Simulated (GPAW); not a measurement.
## CdI2 (P-3m1): ε∞ against the local-field cutoff

The size of the dielectric matrix of CdI2 (P-3m1) is raised step by step, on the same bands. x, y and z are the Cartesian axes of the input cell.

Cell: a, b, c = 4.244, 4.244, 6.859 Å (primitive vectors), 3 atoms.

Method: GPAW 26.7.0, PBE, RPA, k-mesh 9×9×5, Lorentzian half width 0.15 eV.

Launch of the response step: `OMP_NUM_THREADS=1 python df.py`. The series took 13.5 min in all, its band step included, on 1 thread of Arm Neoverse V2 (shared host).

```
cutoff (eV)  time of the step (s)  ε∞ along x
         10                    37      5.9645
         20                    37      5.2509
         40                    38      5.2195
         60                    40      5.1761
        100                    52      5.1574
        150                   102           ?
```

The number of plane waves grows as cutoff^(3/2); a common extrapolation takes the result as linear in its inverse.

Working, on the rows shown:

| x = cutoff^(−3/2) (eV^−3/2) | y = ε∞ |
| --- | --- |
| 0.0316228 | 5.9645 |
| 0.0111803 | 5.2509 |
| 0.00395285 | 5.2195 |
| 0.00215166 | 5.1761 |
| 0.001 | 5.1574 |

Means: x̄ = 0.0099815, ȳ = 5.3537. Σ(x − x̄)(y − ȳ) = 0.01706, Σ(x − x̄)² = 0.0006481. Slope = 0.01706 / 0.0006481 = 26.32; intercept = ȳ − slope · x̄ = 5.091. The line misses the rows shown by at most 0.13.

Question: Predict the last column of the withheld row from the fit.

Answer: At x = 0.00054433 the line gives y = 5.1053. The run gave 5.1501, so the extrapolation is off by 0.045, 6 % of the range in the table. The law describes these rows poorly: it misses even the rows shown by over a tenth of the range.

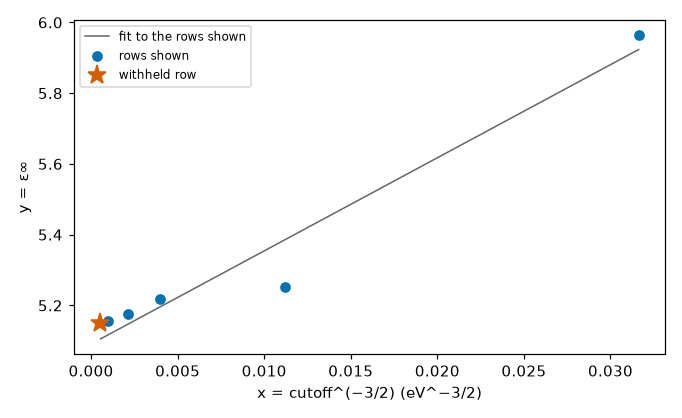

Refitted with all rows, the slope is 25.83 and the intercept 5.1025. The line reaches 5.103 at infinite cutoff, 0.9 % from the last run, while the last two runs differ by 0.14 %. ε∞ moves in steps as shells of reciprocal vectors enter, so the limit is good only to about the larger of these. The cell comes from an older database entry, whose edges can be off by a per cent or so. Excitons are left out; PBE gaps are as a rule too small. The values come from a sum over the points of one k-mesh and carry its error, which grows as the direct gap shrinks. Spin-orbit coupling is left out.

[Logs are printed without paths, hosts, clocks, repeated set-up lines and the standing remarks that a program may print on its own settings, such as how far it seeks lower states.]
